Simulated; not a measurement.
# Atoms in LaCuS₂

LaCuS₂ in the monoclinic space group P2₁/c, with a = 6.615 Å, b = 7.335 Å, c = 6.972 Å and β = 97.8°. The picture shows the structure after relaxing cell and atoms with PBE.

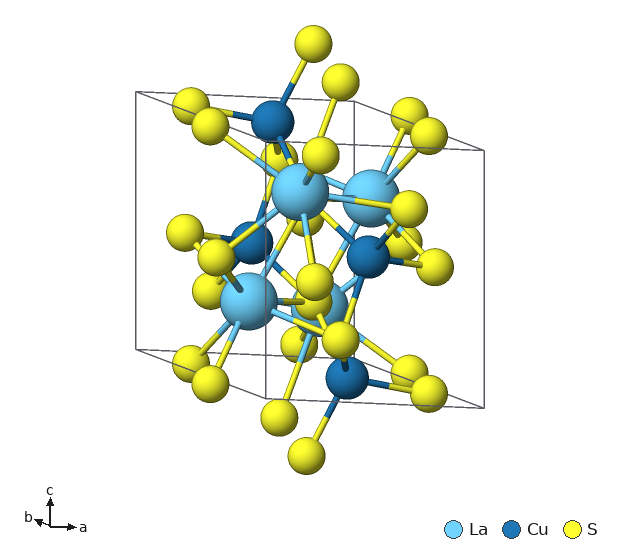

Thin lines mark the conventional cell. Atoms beyond the cell are drawn where they complete the neighbours of those inside.

Each La has seven S neighbours, six at 2.88–2.96 Å and one at 3.15 Å. Each Cu has four S neighbours, three at 2.33–2.35 Å and one at 2.69 Å, at the corners of a distorted tetrahedron. The CuS₄ tetrahedra share edges and corners with one another. The bonds link all atoms into one three-dimensional net.

With 4 formula units in a cell of 335.2 Å³ the density is 5.28 g/cm³. Whether LaCuS₂ takes this structure at room conditions isn't tested here.

Cost of the run (cell relaxation, PBE, LaCuS2, 16 atoms, k-mesh 4×4×4, cutoff 420 eV): 38 s of wall time on 4 threads of AMD EPYC 9R45 (Zen 5), shared host.
